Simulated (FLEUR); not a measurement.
# Magnetic state of NdAl from several starts

Wanted: the moments of NdAl and the energy of each order that was tried.

Method: PBE with U = 6.7 eV, J = 0.7 eV on Nd f; all-electron FLAPW, Dirac cores, scalar-relativistic bands, in FLEUR MaX-R8.1.

**1. Set-up**

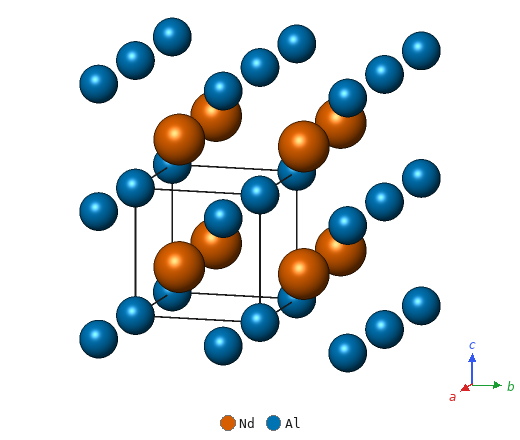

The cell as given, slightly off an axis (neodymium orange, aluminium blue). 2×2×2 cells are drawn. Some periodic images of atoms are drawn too.

Structure file:

```xyz
2
Lattice="3.7300 0.0000 0.0000 0.0000 3.7300 0.0000 0.0000 0.0000 3.7300" Properties=species:S:1:pos:R:3 pbc="T T T"
Nd    1.8650    1.8650    1.8650
Al    0.0000    0.0000    0.0000
```

**2. Start 1: ferro +**

The parallel start comes first: it shows whether parallel moments hold. A Hubbard U acts on the open shell, since semilocal functionals spread its electrons too much.

The file n_mmp_mat seeds the f occupations with whole cubic orbitals by Hund's first rule, so that the U acts from the first pass. inpgen writes inp.xml from crystal.txt; cutoffs, mixing, functional, smearing and local orbitals are then set in the file. The k list default-1 (kpts.xml, not shown) is a Γ-centred 6×6×6 mesh; where the ranks do not divide the number of points, some are split in two of half the weight.

inp.xml

```
<?xml version="1.0" encoding="UTF-8" standalone="no"?>
<fleurInput fleurInputVersion="0.39">
   <comment>
      NdAl
   </comment>
   <calculationSetup>
      <cutoffs Kmax="3.6" Gmax="10.8" GmaxXC="10.8" numbands="0"/>
      <scfLoop itmax="130" minDistance="0.0001" maxIterBroyd="15" imix="Anderson" alpha="0.05" precondParam="0.0" spinf="2.0" sdNocoIR="T"/>
      <coreElectrons ctail="T" frcor="F" kcrel="0" coretail_lmax="0"/>
      <xcFunctional name="pbe" relativisticCorrections="F"/>
      <magnetism jspins="2"/>
      <soc l_soc="F" theta="0.0" phi="0.0" spav="F"/>
      <expertModes spex="0" secvar="F"/>
      <geometryOptimization l_f="F" forcealpha="1.0" forcemix="BFGS" epsdisp="0.00001" epsforce="0.00001"/>
      <ldaU l_linMix="F" mixParam="0.05" spinf="1.0"/>
   </calculationSetup>
   <cell>
      <bzIntegration valenceElectrons="17.0" mode="hist" fermiSmearingEnergy="0.00183747">
         <kPointListSelection listName="default-1"/>
         <xi:include xmlns:xi="http://www.w3.org/2001/XInclude" href="kpts.xml"> </xi:include>
      </bzIntegration>
      <xi:include xmlns:xi="http://www.w3.org/2001/XInclude" href="sym.xml"> </xi:include>
      <bulkLattice scale="1.0">
         <bravaisMatrix>
            <row-1>    7.0486784447580000     0.0000000000000000     0.0000000000000000</row-1>
            <row-2>    0.0000000000000000     7.0486784447580000     0.0000000000000000</row-2>
            <row-3>    0.0000000000000000     0.0000000000000000     7.0486784447580000</row-3>
         </bravaisMatrix>
      </bulkLattice>
   </cell>
   <atomSpecies>
      <species name="Neodymium 3.001" element="Nd" atomicNumber="60">
         <mtSphere radius="2.8" gridPoints="925" logIncrement="0.014"/>
         <atomicCutoffs lmax="10" lnonsphr="8"/>
         <electronConfig flipSpins="F">
            <coreConfig>(1s1/2) (2s1/2) (2p1/2) (2p3/2) (3s1/2) (3p1/2) (3p3/2) (4s1/2) (3d3/2) (3d5/2) (4p1/2) (4p3/2) (4d3/2) (4d5/2)</coreConfig>
            <valenceConfig>(5s1/2) (5p1/2) (5p3/2) (6s1/2) (4f5/2) (4f7/2)</valenceConfig>
            <stateOccupation state="(4f5/2)" spinUp="1.2147857142857" spinDown="0.4995"/>
            <stateOccupation state="(4f7/2)" spinUp="2.2857142857143" spinDown="0.0"/>
         </electronConfig>
         <energyParameters s="6" p="6" d="5" f="4"/>
         <ldaU l="3" U="6.7" J="0.7" l_amf="F"/>
         <lo type="SCLO" l="0" n="5" eDeriv="0"/>
         <lo type="SCLO" l="1" n="5" eDeriv="0"/>
      </species>
      <species name="Aluminum (Al)" element="Al" atomicNumber="13">
         <mtSphere radius="2.8" gridPoints="925" logIncrement="0.013"/>
         <atomicCutoffs lmax="10" lnonsphr="8"/>
         <electronConfig flipSpins="F">
            <coreConfig>(1s1/2) (2s1/2) (2p1/2) (2p3/2)</coreConfig>
            <valenceConfig>(3s1/2) (3p1/2) (3p3/2)</valenceConfig>
            <stateOccupation state="(3p1/2)" spinUp="0.166667" spinDown="0.166667"/>
            <stateOccupation state="(3p3/2)" spinUp="0.333333" spinDown="0.333333"/>
         </electronConfig>
         <energyParameters s="3" p="3" d="3" f="4"/>
      </species>
   </atomSpecies>
   <atomGroups>
      <atomGroup species="Neodymium 3.001">
         <relPos label="                   1">1.000/2.000 1.000/2.000 1.000/2.000</relPos>
         <force calculate="T" relaxXYZ="TTT"/>
      </atomGroup>
      <atomGroup species="Aluminum (Al)">
         <relPos label="                   2">.0000000000 .0000000000 .0000000000</relPos>
         <force calculate="T" relaxXYZ="TTT"/>
      </atomGroup>
   </atomGroups>
   <output dos="F" band="F" slice="F">
      <bandDOS minEnergy="-.5*Htr" maxEnergy="0.5*Htr" sigma="0.015" storeEVData="T"/>
      <plotting iplot="0" polar="F">
         <plot TwoD="T" vec1="  1.0  0.0  0.0" vec2="  0.0  1.0  0.0" vec3="  0.0  0.0  1.0" zero="  0.0  0.0  0.0" file="plot"/>
      </plotting>
      <moessbauerParams electricFieldGradient="F" isomerShift="F" coreHyperfine="F" valenceHyperfine="F"/>
   </output>
</fleurInput>
```

crystal.txt

```
NdAl
&input film=F cartesian=F /
3.73000000000  0.00000000000  0.00000000000
0.00000000000  3.73000000000  0.00000000000
0.00000000000  0.00000000000  3.73000000000
1.8897261246
1.0 1.0 1.0

2
60 0.50000000000  0.50000000000  0.50000000000 : 3.001
13 0.00000000000  0.00000000000  0.00000000000

&kpt div1=6 div2=6 div3=6 gamma=T /
```

Started as:

```
OMP_NUM_THREADS=1 inpgen -f crystal.txt > inpgen.log  # inp.xml is then edited as shown
OMP_NUM_THREADS=1 mpirun -n 4 fleur_MPI > fleur.log
```

What it wrote:

```text
Welcome to FLEUR        (www.flapw.de)
      MaX-Release 8.1          (www.max-centre.eu)

 ========== k-point set info ==========
 Selected k-point list: default-1
 k-point list type: mesh
 6 x 6 x 6
 Number of k points: 20

 ------------Calculation Setup---------------------------
 Number of MPI-tasks      :            4
 Number of PE/node        :            4
 Number of OMP-threads    :            1
 k-points in parallel     :            4
 pe's per k-point         :            1
 No of k-point loops      :            5
 Eigenvalue solver        :       lapack
 Number of basis functions:          304
 Approximate size of matrices (H+S) per k-point:         0.001 GB
 --------------------------------------------------------
 Iteration:     1   Distance:      32.83613066 me/bohr^3
 Iteration:     2   Distance:      30.80614251 me/bohr^3
 Iteration:     3   Distance:      24.36230182 me/bohr^3
 Iteration:     4   Distance:      49.35908588 me/bohr^3
 Iteration:     5   Distance:      49.78244642 me/bohr^3
 Iteration:     6   Distance:      35.45216426 me/bohr^3
 Iteration:     7   Distance:       2.36156292 me/bohr^3
 Iteration:     8   Distance:       2.33754941 me/bohr^3
 Iteration:     9   Distance:       1.76061461 me/bohr^3
 Iteration:    10   Distance:       1.73555187 me/bohr^3
 Iteration:    11   Distance:       1.54827852 me/bohr^3
 Iteration:    12   Distance:       1.47690069 me/bohr^3
 Iteration:    13   Distance:       1.25236608 me/bohr^3
 Iteration:    14   Distance:       1.16750292 me/bohr^3
 Iteration:    15   Distance:       0.94003311 me/bohr^3
 Iteration:    16   Distance:       0.86137563 me/bohr^3
 Iteration:    17   Distance:       0.69210381 me/bohr^3
 Iteration:    18   Distance:       0.09275691 me/bohr^3
 Iteration:    19   Distance:       0.09419038 me/bohr^3
 Iteration:    20   Distance:       0.02068395 me/bohr^3
 Iteration:    21   Distance:       0.00211807 me/bohr^3
 Iteration:    22   Distance:       0.00202505 me/bohr^3
 Iteration:    23   Distance:       0.00037487 me/bohr^3
 Iteration:    24   Distance:       0.00012673 me/bohr^3
 Iteration:    25   Distance:       0.00010800 me/bohr^3
 Iteration:    26   Distance:       0.00002443 me/bohr^3

 ********************************************************************
 Run finished successfully
 Stop message:
   all done
 ********************************************************************

--- out.xml (last complete iteration) ---
<iteration numberForCurrentRun="   26" overallNumber="   26">
         [... left out ...]
         <bandgap value="0.1071063985" units="eV"/>
         <sumValenceSingleParticleEnergies value="-2.9291980101" units="Htr"/>
         <FermiEnergy value="0.3069894360" units="Htr"/>
         <valenceDensity>
            <mtCharges spin="1">
               <mtCharge atomType="1" total="7.4356815" s="1.0583537" p="2.9135707" d="0.4844541" f="2.9786936"/>
               <mtCharge atomType="2" total="1.1130492" s="0.5309274" p="0.5236569" d="0.0507950" f="0.0056539"/>
            </mtCharges>
            <mtCharges spin="2">
               <mtCharge atomType="1" total="4.4001238" s="1.0536112" p="2.8989461" d="0.4235156" f="0.0234571"/>
               <mtCharge atomType="2" total="1.1416901" s="0.5416785" p="0.5419365" d="0.0517083" f="0.0047100"/>
            </mtCharges>
            <spinDependentCharge spin="1" total="10.0216155" interstitial="1.4728848" mtSpheres="8.5487307"/>
            <spinDependentCharge spin="2" total="6.9783845" interstitial="1.4365706" mtSpheres="5.5418139"/>
            <totalCharge value="17.0000000000"/>
         </valenceDensity>
         [... left out ...]
         <allElectronCharges>
            <spinDependentCharge spin="1" total="38.0216155" interstitial="1.4731191" mtSpheres="36.5484963"/>
            <spinDependentCharge spin="2" total="34.9783845" interstitial="1.4368080" mtSpheres="33.5415765"/>
            <totalCharge value="72.9999999711"/>
         </allElectronCharges>
         <magneticMomentsInMTSpheres units="muBohr">
            <globalMagMoment atomType="1" vec="0.00000   0.00000   3.03556"/>
            <localMagMoment atomType="1" vec="0.00000   0.00000   3.03556"/>
            <globalMagMoment atomType="2" vec="0.00000   0.00000  -0.02864"/>
            <localMagMoment atomType="2" vec="0.00000   0.00000  -0.02864"/>
         </magneticMomentsInMTSpheres>
         <moessbauerParams unitsHFF="kG" unitsIS="e/bohr^3" unitsEFG="Htr/bohr^2">
         </moessbauerParams>
         <totalEnergy value="    -9872.9146621897" units="Htr">
            <sumOfEigenvalues value="    -6071.8768227667">
               <coreElectrons value="-6068.9476247566"/>
               <valenceElectrons value="-2.9291980101"/>
            </sumOfEigenvalues>
            <densityCoulombPotentialIntegral value="-16385.3047865112"/>
            <densityEffectivePotentialIntegral value="-16700.8571517170"/>
            <chargeDenXCDenIntegral value="-241.7636377443"/>
            <FockExchangeEnergyValence value="0.0000000000"/>
            <FockExchangeEnergyCore value="0.0000000000"/>
            <atomTypeDependentContributions atomType="1">
               <electronNucleiInteractionDifferentMTs value="11744.3443184348"/>
               <MadelungTerm value="-30.0958459373"/>
            </atomTypeDependentContributions>
            <atomTypeDependentContributions atomType="2">
               <electronNucleiInteractionDifferentMTs value="289.4968407802"/>
               <MadelungTerm value="-3.8971682883"/>
            </atomTypeDependentContributions>
            <dftUCorrection value="-0.3552133005"/>
            <tkbTimesEntropy value="0.0001872947"/>
            <freeEnergy value="-9872.9148494843"/>
            <extrapolationTo0K value="-9872.9147558370"/>
         </totalEnergy>
         <ldaUDensityMatrix>
            <densityMatrixFor spin="1" atomType="1" uIndex="1" l="3" U="6.70000000" J="0.70000000">
               (+0.37229,+0.00000) (+0.00000,+0.00000) (+0.00000,+0.00000) (+0.00000,+0.00000) (-0.47857,+0.00000) (+0.00000,+0.00000) (+0.00000,+0.00000)
               (+0.00000,+0.00000) (+0.49684,+0.00000) (+0.00000,+0.00000) (+0.00000,+0.00000) (+0.00000,+0.00000) (+0.49328,+0.00000) (+0.00000,+0.00000)
               (+0.00000,+0.00000) (+0.00000,+0.00000) (+0.61942,+0.00000) (+0.00000,+0.00000) (+0.00000,+0.00000) (+0.00000,+0.00000) (-0.47857,+0.00000)
               (+0.00000,+0.00000) (+0.00000,+0.00000) (+0.00000,+0.00000) (+0.00160,+0.00000) (+0.00000,+0.00000) (+0.00000,+0.00000) (+0.00000,+0.00000)
               (-0.47857,+0.00000) (+0.00000,+0.00000) (+0.00000,+0.00000) (+0.00000,+0.00000) (+0.61942,+0.00000) (+0.00000,+0.00000) (+0.00000,+0.00000)
               (+0.00000,+0.00000) (+0.49328,+0.00000) (+0.00000,+0.00000) (+0.00000,+0.00000) (+0.00000,+0.00000) (+0.49684,+0.00000) (+0.00000,+0.00000)
               (+0.00000,+0.00000) (+0.00000,+0.00000) (-0.47857,+0.00000) (+0.00000,+0.00000) (+0.00000,+0.00000) (+0.00000,+0.00000) (+0.37229,+0.00000)
            </densityMatrixFor>
            <densityMatrixFor spin="2" atomType="1" uIndex="1" l="3" U="6.70000000" J="0.70000000">
               (+0.00283,+0.00000) (+0.00000,+0.00000) (+0.00000,+0.00000) (+0.00000,+0.00000) (-0.00167,+0.00000) (+0.00000,+0.00000) (+0.00000,+0.00000)
               (+0.00000,+0.00000) (+0.00445,+0.00000) (+0.00000,+0.00000) (+0.00000,+0.00000) (+0.00000,+0.00000) (+0.00054,+0.00000) (+0.00000,+0.00000)
               (+0.00000,+0.00000) (+0.00000,+0.00000) (+0.00369,+0.00000) (+0.00000,+0.00000) (+0.00000,+0.00000) (+0.00000,+0.00000) (-0.00167,+0.00000)
               (+0.00000,+0.00000) (+0.00000,+0.00000) (+0.00000,+0.00000) (+0.00153,+0.00000) (+0.00000,+0.00000) (+0.00000,+0.00000) (+0.00000,+0.00000)
               (-0.00167,+0.00000) (+0.00000,+0.00000) (+0.00000,+0.00000) (+0.00000,+0.00000) (+0.00369,+0.00000) (+0.00000,+0.00000) (+0.00000,+0.00000)
               (+0.00000,+0.00000) (+0.00054,+0.00000) (+0.00000,+0.00000) (+0.00000,+0.00000) (+0.00000,+0.00000) (+0.00445,+0.00000) (+0.00000,+0.00000)
               (+0.00000,+0.00000) (+0.00000,+0.00000) (-0.00167,+0.00000) (+0.00000,+0.00000) (+0.00000,+0.00000) (+0.00000,+0.00000) (+0.00283,+0.00000)
            </densityMatrixFor>
         </ldaUDensityMatrix>
         <ldaUDensityMatrixConvergence>
            <distance spin="1" distance="0.000001"/>
            <distance spin="2" distance="0.000000"/>
         </ldaUDensityMatrixConvergence>
         <densityConvergence units="me/bohr^3">
            <chargeDensity spin="1" distance="0.0000193362"/>
            <chargeDensity spin="2" distance="0.0000115183"/>
            <overallChargeDensity distance="0.0000204039"/>
            <spinDensity distance="0.0000244295"/>
         </densityConvergence>
      </iteration>
```

Wall time 26 s (4 MPI ranks of Intel Xeon Platinum 8259CL at 2.50GHz (Skylake/Cascade Lake), shared host); peak memory 0.27 GiB; 1.7 min of CPU time.

Spin moment in the muffin-tin sphere by atom:

| atom | spin moment in the muffin-tin sphere (μB) |
| --- | --- |
| Nd1 | 3.04 |
| Al2 | -0.03 |

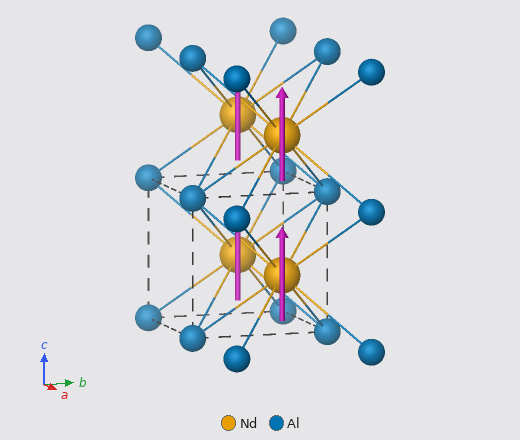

Spin moment in the muffin-tin sphere as arrows, the longest 3.04 μB. Up and down stand for the sign. Arrows give size and sign along the axis of quantisation, drawn up and down the page. 2×1×2 cells are drawn. Some periodic images of atoms are drawn too.

Numbers from this step:

```yaml
free_energy: -268655.6993 eV
program_s_band_gap_on_this_mesh_in_a_metal_only_a_level_spacing: 0.1071 eV
magnetization: 3.043 μB
final_state: ferromagnetic
```

After 26 cycles the largest moment stands at 3.04 μB.

[end of part 1 of 3]

[Logs and program files are shortened in this print: banners, set-up blocks, solver, clock and traceback lines can be left out without a mark of their own.]

[Logs are printed without paths, hosts, clocks, repeated set-up lines and the standing remarks that a program may print on its own settings, such as how far it seeks lower states.]

[Hosts, paths, dates, database ids (printed as entryN), source tags and the programs' standing remarks are cut or masked in the printed files.]

[Where a cell is said to come from a database of computed structures, the database is the Materials Project.]
